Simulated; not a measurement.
# O_i (4-fold void) in LiTaO3 (R3c), charge 0, part 2 of 2

Wanted: the geometry of O_i (4-fold void) at charge 0 in LiTaO3 (R3c), and the states that it brings. We take a cell of 80 host atoms with 1 O put in.

Plane-wave PAW DFT, PBEsol; relaxation and single points of a defect supercell.

So far: The starting structure; Geometry, PBEsol.

**2. Geometry, PBEsol (continued)**

Level of this step: plane-wave PAW DFT, PBEsol; relaxation of all atoms of a defect supercell.

The steps of the relaxation:

```tsv
step	energy less that of the first step (eV)	largest force component (eV/Å)
1	0.0000	5.3796
2	-2.9570	1.3387
3	-3.4049	0.5568
4	-3.4677	0.2440
5	-3.5116	0.1468
6	-3.5238	0.2840
7	-3.5288	0.0330
8	-3.5288	0.0332
9	-3.5301	0.0157
```

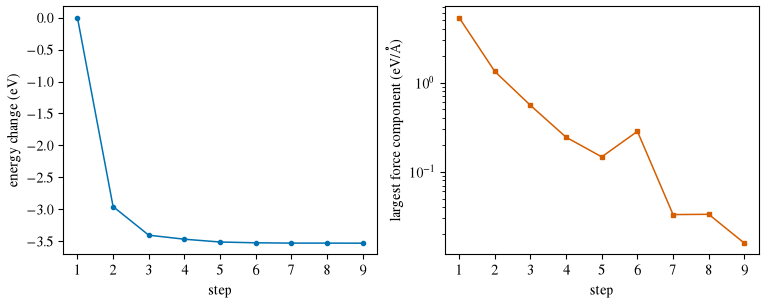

Energy and largest force along the relaxation.

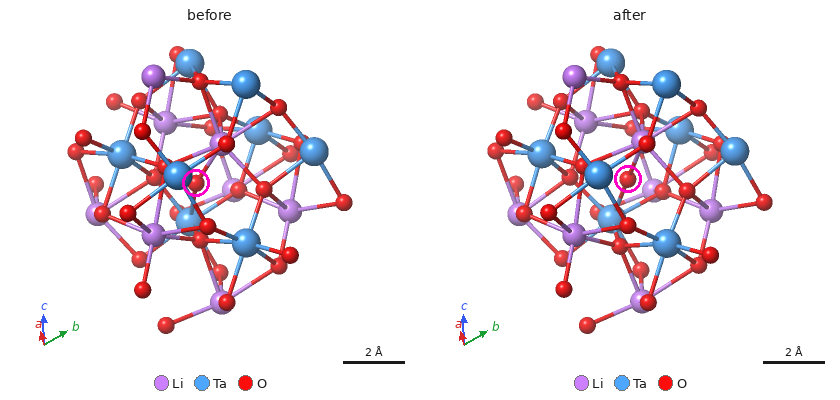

Before and after: the atoms that start within 5 Å of the centre. O81, which moves most, is ringed if it is among them.

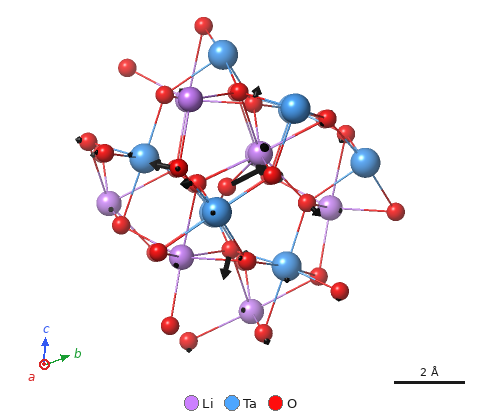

Displacements in the relaxation from the typed sites near the centre, exaggerated, the mean shift taken out; the longest in the cell stands for 0.44 Å.

The atoms that moved most (Å, from the sites as typed, ahead of the random displacement, the mean shift of all atoms taken out):

```tsv
atom	dx	dy	dz	length
O81	-0.436	-0.059	0.011	0.440
O10	0.101	-0.153	-0.148	0.236
O5	0.088	0.160	-0.148	0.236
O9	-0.179	-0.009	-0.153	0.235
O48	0.131	-0.025	0.024	0.136
O16	-0.080	-0.094	0.023	0.125
O27	-0.032	0.118	0.021	0.124
Ta4	0.003	0.001	0.107	0.107
```

The largest force component ends at 0.0157 eV/Å, within the tolerance of 0.02 eV/Å. The energy fell by 3.53 eV, counted from the randomly displaced start.

Neighbours of O81 at the end:

```tsv
atom	distance (Å)
Li2	1.901
Ta4	1.999
O10	2.244
O5	2.250
O9	2.254
O16	2.366
O27	2.369
O48	2.369
```

**3. Levels and charges at this geometry**

Defect states can disperse in a cell of this size, so the energy is taken again at a 2×2×2 shifted mesh, on the relaxed structure. This run also reports how far each state near the gap is spread, and the spin density at the nuclei.

The sampling is now a 2×2×2 shifted mesh.

The input, q0_M2.point/input.yaml:

```yaml
crystal:
  checkpoint: "../q0_M2.relax.run"
  host: checkpoint
basis:
  ecutwfc: 420
  xc_grid: 2
hamiltonian:
  xc: pbesol
kpoints:
  mp_grid: { grid: [2, 2, 2], shift: [0.5, 0.5, 0.5] }
magnetization:
  spin_polarized: true
  initial_magnetization: 2
  spin_locking: { lock_magnetization: hard }
scf:
  occupations: { method: fermi_dirac, width: 0.01 }
  max_iter: 60
output:
  forces: true
  eigenvalues: true
  charged_corrections:
    epsilon: [5.06, 5.06, 5.17]
    static_epsilon: [42.66, 42.66, 37.55]
    defect_position: [0.37181, 0.285581, 0.319469]
  eigenstates: { localisation: true }
  populations: true
  efg: {}
  band_densities: [{ bands: [v1, v1] }, { bands: [c1, c1] }]
  write_density: true
  write_potential: true
  volumetric_format: npy
  elf: true
checkpoint:
  read: "../q0_M2.relax.run"
  write: "../q0_M2.point.run"
  compress: false
  write_wavefunctions: false
  write_every: 100000
```

Started as:

```bash
$ dft run input.yaml --threads 4 --pin off --max-ram 14131MiB --backend cpu --events-out ev --progress --plain --runs-dir out
```

Numbers of over 12 decimals in the logs are rounded to 6 here.

Output:

```text
[...]
crystal.checkpoint: the structure is that of <dir>, a `relax` run, at its step 9: its result, under pbesol at a charge of 0 e; 81 atoms read, 0 with a starting moment; crystal.structure_sha256 for this input is
Ta: output.efg is read without spin–orbit coupling, which moves field gradients at and beside such atoms by some per cent and up to a factor of two; PAW files take it under magnetization.noncollinear and magnetization.spin_orbit
[...]
Crystal: 81 atoms, lattice volume = 840.170 Å³
Basis set: ecut = 420 eV, 16399 PW (Γ), exchange–correlation on 150×150×150 points (8 copies of the dense FFT grid, shifted against one another)
Bands: 357, of which v1, the nominal top of the filled ones, is band 275 counted from 1 (274 counted from 0)
Symmetry: 1 space group operations
[...]
k-points: 4 of 8 (time reversal used)
[...]
Stability of the state it starts from, as read at its close in the collinear treatment: not read negative (Ritz values of 1 − χ₀K, real part plus size of imaginary part, from 0.97 to 1.0, by its mixing steps under no symmetry); [...]
Starting moments: Σ|m| = 2 μB on 81 of 81 sites; this step starts from the density that it was given
[...]
iter 1 solved again at ethr=5.77e-7 eV; its pass at ethr=3.10e-3 eV (dr2=3.17e-3 eV) is discarded
[...]
SCF iter   7: F=-187725.782699 eV  HF=-187725.782699 eV  |F-HF|=8.67e-9  |Δ(HF+E_count)|=   1.32e-8  Δρ=1.75e-6 (↑1.68e-6 ↓1.75e-6)  dr2=9.05e-8  dr2_m=4.24e-9  M=2.000 μB ∫|m|=2.222 μB  ethr=1.82e-11  ⟨swp⟩=6.0  Hψ=15668  notcnv=0
SCF 1 converged in 7 iterations: F = -187725.782699 eV  dr2 = 9.05e-8
[...]
SCF converged after 7 iterations
[...]
Magnetization: 2.0000 μB (276.0000 up, 274.0000 down)
Absolute magnetization: 2.2232 μB (∫|ρ↑−ρ↓|, with the PAW one-centre terms)
[...]
Per-site moments (μB) at R_I (Å): [(1.1381775363077749e-5, 0.845108), (-0.00222227, 0.783960), (-6.739428102623871e-5, 0.785917), [... 78 left out ...]
Free energy (F): -187725.782699 eV
[...]
Internal energy: -187725.782699 eV  (E = F + TS)
E sigma→0 (E₀):  -187725.782699 eV
Fermi energy:    8.737521 (↑ 9.889057, ↓ 8.737521) eV
[...]
--- Forces (eV/Å), atoms counted from 1 ---
  atom   1  Li     0.00073920     0.00228629     0.00581901
  atom   2  Li     0.00039948     0.00038261     0.02509557
  [... 1 atom left out ...]
  atom   4  Ta     0.00871085     0.00581327    -0.08820376
  atom   5  O      0.00935719    -0.00176793     0.01316633
  [... 3 atoms left out ...]
  atom   9  O      0.00061469     0.01867219     0.02109397
  atom  10  O     -0.00294039    -0.00532335     0.00791805
  [... 5 atoms left out ...]
  atom  16  O      0.00435279    -0.01072179     0.04377758
  [... 10 atoms left out ...]
  atom  27  O     -0.00658327     0.00433221     0.04402454
  [... 13 atoms left out ...]
  atom  41  Li    -0.00204029    -0.00440488     0.01162590
  [... 6 atoms left out ...]
  atom  48  O      0.00708863     0.00069068     0.03818782
  [... 32 atoms left out ...]
  atom  81  O      0.00101576     0.00367469    -0.05567775
  max |Σ_I F_I| component: 1.48e-4 eV/Å
--- PAW observables at the nuclei: V_zz in 10²¹ V/m², potentials from the cell's mean, atoms counted from 1 ---
  [... 2 lines on atoms farther from the defect left out ...]
  atom   2  Li V_zz =    -0.080376   η = 0.0150   by run symmetry: allowed
            electrostatic potential = -173.835336 V   contact ρ = 92.936560 e/Å³   contact ρ_s (e/Å³): all electrons -0.015772, valence -0.015880
  [... 2 lines on atoms farther from the defect left out ...]
  atom   4  Ta V_zz =   -12.664971   η = 0.0295   by run symmetry: allowed
[...]
atom   5  O  V_zz =    +1.725917   η = 0.7644   by run symmetry: allowed
[...]
atom   9  O  V_zz =    +1.727029   η = 0.6928   by run symmetry: allowed
[...]
atom  10  O  V_zz =    +1.682296   η = 0.9070   by run symmetry: allowed
[...]
atom  16  O  V_zz =    +1.716479   η = 0.4508   by run symmetry: allowed
[...]
atom  27  O  V_zz =    +1.717415   η = 0.4439   by run symmetry: allowed
[...]
atom  41  Li V_zz =    +0.063951   η = 0.9146   by run symmetry: allowed
[...]
atom  48  O  V_zz =    +1.701485   η = 0.4324   by run symmetry: allowed
[...]
atom  81  O  V_zz =   -11.927856   η = 0.0059   by run symmetry: allowed
[...]
--- Band table (eV; the first three rows and the last of 8) ---
[...]
[... further k-points left out ...]
--- Löwdin populations: 81 sites ---
  site symbol       q [e]    m [muB]
     0     Li      2.2812    -0.0002
     1     Li      2.2939    -0.0040
  [... 1 atom left out ...]
     3     Ta     11.3179    -0.0688
     4      O      6.7105     0.1963
  [... 3 atoms left out ...]
     8      O      6.7114     0.1924
     9      O      6.7085     0.2034
  [... 5 atoms left out ...]
    15      O      6.6803     0.0769
  [... 10 atoms left out ...]
    26      O      6.6809     0.0763
  [... 13 atoms left out ...]
    40     Li      2.2837    -0.0011
  [... 6 atoms left out ...]
    47      O      6.6804     0.0753
  [... 32 atoms left out ...]
    80      O      6.3005     1.2026
  spilling = 0.005279 (of n_electrons = 550.000000)
--- Band densities, each state counted as filled ---
  window                                       electrons  max residual (eV)  cut levels
  bands: [v1, v1]                    1.000000 + 1.000000             4.7e-5           0
  bands: [c1, c1]                    1.000000 + 1.000000             4.8e-5           0
```

It took 4.2 min on 4 threads of Arm Neoverse V1, shared host; peak memory 5.9 GiB.

Reading the cycles: dr2 is the Hartree energy of the density residual (eV), the measure of convergence; HF is the Harris–Foulkes estimate of the energy, which meets the free energy F at convergence.

Under PBEsol at a 2×2×2 shifted mesh the largest force component on this structure is 0.13 eV/Å, so it isn't at rest in these settings.

States next to the filling edge at the first k-point, on the run's own zero (eigenstates.tsv). The participation number counts the atoms that a state is spread over, of 81; bands count from 0.

```tsv
spin	band	energy (eV)	occupation	participation	largest share on	share
down	268	7.598	1.00	44.8	O39	0.04
down	269	7.606	1.00	39.3	O79	0.06
down	270	7.640	1.00	35.4	O47	0.05
down	271	7.736	1.00	44.7	O79	0.03
down	272	7.758	1.00	41.7	O18	0.04
down	273	8.154	1.00	10.4	O81	0.18
down	274	9.266	0.00	3.3	O81	0.52
down	275	9.281	0.00	3.2	O81	0.52
down	276	11.788	0.00	31.1	Ta14	0.05
down	277	11.797	0.00	29.0	Ta44	0.06
down	278	11.838	0.00	32.5	Ta4	0.06
up	270	7.624	1.00	34.0	O47	0.06
up	271	7.712	1.00	43.2	O79	0.04
up	272	7.723	1.00	38.9	O18	0.05
up	273	7.741	1.00	18.2	O81	0.11
up	274	7.992	1.00	11.6	O81	0.22
up	275	8.006	1.00	11.7	O81	0.22
up	276	11.785	0.00	30.7	Ta14	0.05
up	277	11.793	0.00	29.4	Ta44	0.06
up	278	11.836	0.00	32.0	Ta4	0.07
up	279	11.848	0.00	31.3	Ta4	0.07
up	280	11.881	0.00	30.3	Ta3	0.07
```

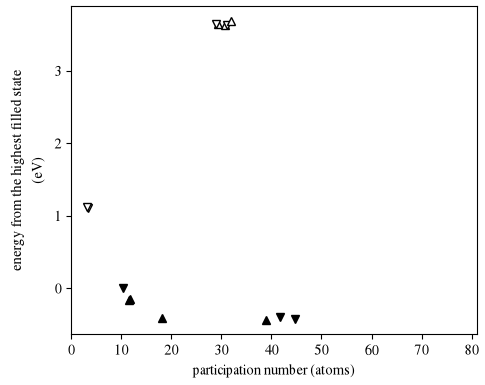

States next to the filling edge at the first k-point: energy against spread. Filled marks are occupied, open marks empty; triangles up and down are the spins.

Under PBEsol at the first k-point of a 2×2×2 shifted mesh, the highest filled state is spin down, spread over 10 of 81 atoms, and the lowest empty one, 1.11 eV above it, is spin down, spread over 3 of 81 atoms.

Löwdin populations of the atoms near the centre, and their excess over far atoms of the same element, which can also hold differences between inequivalent host sites (the log counts sites from 0):

```tsv
atom	distance from the centre (Å)	electrons	excess
O81	0.44	6.300	-0.433
Li2	1.96	2.294	0.013
O48	2.00	6.680	-0.053
Ta4	2.04	11.318	-0.017
O5	2.10	6.711	-0.023
O10	2.10	6.708	-0.025
O27	2.56	6.681	-0.052
O9	2.63	6.711	-0.022
```

The largest moments in the atoms' spheres: O81 1.04, O10 0.18, O5 0.17, O9 0.17, O16 0.07, O27 0.07 μB.

Isotropic hyperfine couplings from the contact spin densities (Fermi contact term with core polarisation, no dipolar part), the largest:

```tsv
atom	isotope	distance from the centre (Å)	contact spin density (e/Å³)	A (MHz)
Ta4	181Ta	2.04	-1.35	-54.1
O81	17O	0.44	0.323	-14.5
O27	17O	2.56	0.176	-7.9
O16	17O	2.63	0.175	-7.8
O48	17O	2.00	0.169	-7.6
Ta13	181Ta	2.99	-0.157	-6.3
Ta23	181Ta	2.68	-0.156	-6.3
Ta43	181Ta	3.43	-0.154	-6.2
O10	17O	2.10	0.134	-6.0
O5	17O	2.10	0.129	-5.8
```

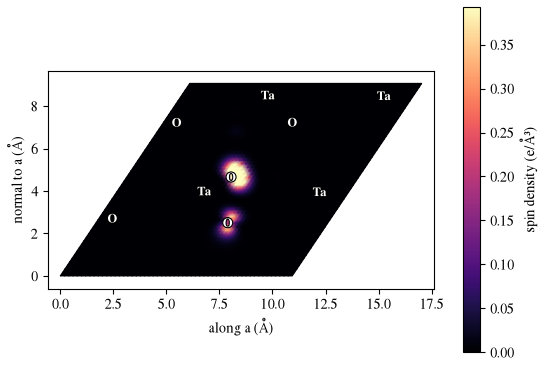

Spin density in the ac plane at fractional y = 0.286, through the centre, with atoms of Ta and O within 0.45 Å of it.

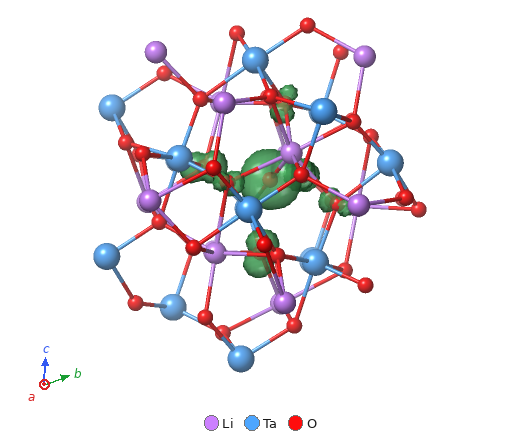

Surface of spin density = 0.062 e/Å³, which holds about 70 % of the integral of its size. Atoms within 5.5 Å of the centre are drawn.

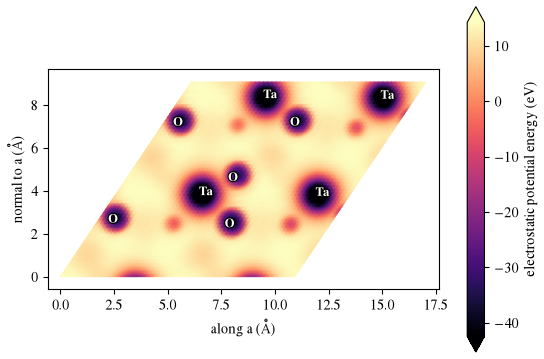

Electrostatic potential energy in the ac plane at fractional y = 0.286, through the centre, with atoms of Ta and O within 0.45 Å of it. With pseudopotentials it is smooth inside the atoms' cores, unlike the true potential.

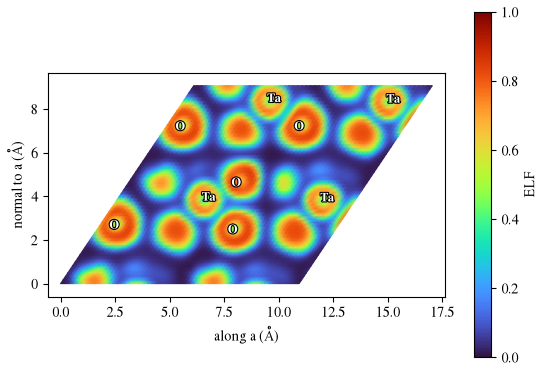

ELF in the ac plane at fractional y = 0.286, through the centre, with atoms of Ta and O within 0.45 Å of it. It is the smooth field of the valence electrons, not physical close to the nuclei.

From the caveats of place-levels on the PBEsol run of this state at a 2×2×2 shifted mesh, each cut to its opening words:

- charge 0 (2 μB): its sublattices stand up to 0.0223 Å off the host's, which by the two runs' forces adds about +0.01 eV to its energy against the host's, and moves the band [...]
- charge 0 (2 μB): its displacements don't fall off away from the defect: farther atoms stand 0.019 Å off the host's places

**4. What came out**

| Quantity | Value |
| --- | --- |
| charge | 0 |
| total moment | 2.00 μB, locked in the input |
| energy over the lowest state of this charge, uncorrected | 1.60 eV |
| energy gained in the first finished relaxation of this state as set up | 3.53 eV, from the start as set up |
| largest displacement from the places given at the start | 0.44 Å |
| neighbours of O81 | Li 1.90, Ta 2.00, O 2.24, O 2.25, O 2.25, O 2.37, O 2.37, O 2.37 Å |
| highest filled state at the first k-point | spin down, spread over 10 of 81 atoms |
| lowest empty state at the first k-point | 1.11 eV above it, spin down, spread over 3 of 81 atoms |
| largest moment in an atom's sphere | 1.04 μB on O81 |
| largest contact hyperfine coupling | -54 MHz (181Ta, Ta4) |

What this shows: At charge 0 the cell relaxes by 3.53 eV from its start (a figure that depends in part on that start) in its first finished relaxation; after the last one (PBEsol) atoms stand up to 0.44 Å from the places given at the start; at the first k-point the highest filled state is spread over 10 of 81 atoms and the lowest empty one lies 1.11 eV above it. place-levels (PBEsol) holds charge 0 at 0 μB (lowest) and 2 μB (1.60 eV over the lowest), and puts (+1/0) at 0.65 eV and (0/−1) at 2.19 eV (no change of the lowest state) above the valence top, with a gap of 3.85 eV. Another run of this charge, with another spin or start, lies 1.60 eV lower under PBEsol at a 2×2×2 shifted mesh, so this is not the ground state. The energy fell by 3.530 eV from the randomly displaced start; against the sites as typed, O81 ends farthest off, by 0.44 Å, once the mean shift is taken out. Limits: PBEsol makes the gap too small and tends to spread out bound carriers; spin–orbit coupling, which can matter with heavy atoms, is left out; force components of up to 0.13 eV/Å remain in a run at the final settings.

[Logs are printed without paths, hosts, clocks, repeated set-up lines and the standing remarks that a program may print on its own settings, such as how far it seeks lower states.]

[Hosts, paths, dates, database ids (printed as entryN), source tags and the programs' standing remarks are cut or masked in the printed files.]

[A defect's name tells the site on which it was built; relaxed atoms can leave that site.]

[For some hosts the program warned that the k-mesh of the response run may be too coarse for force constants and the static dielectric constant; such warnings are not shown here.]
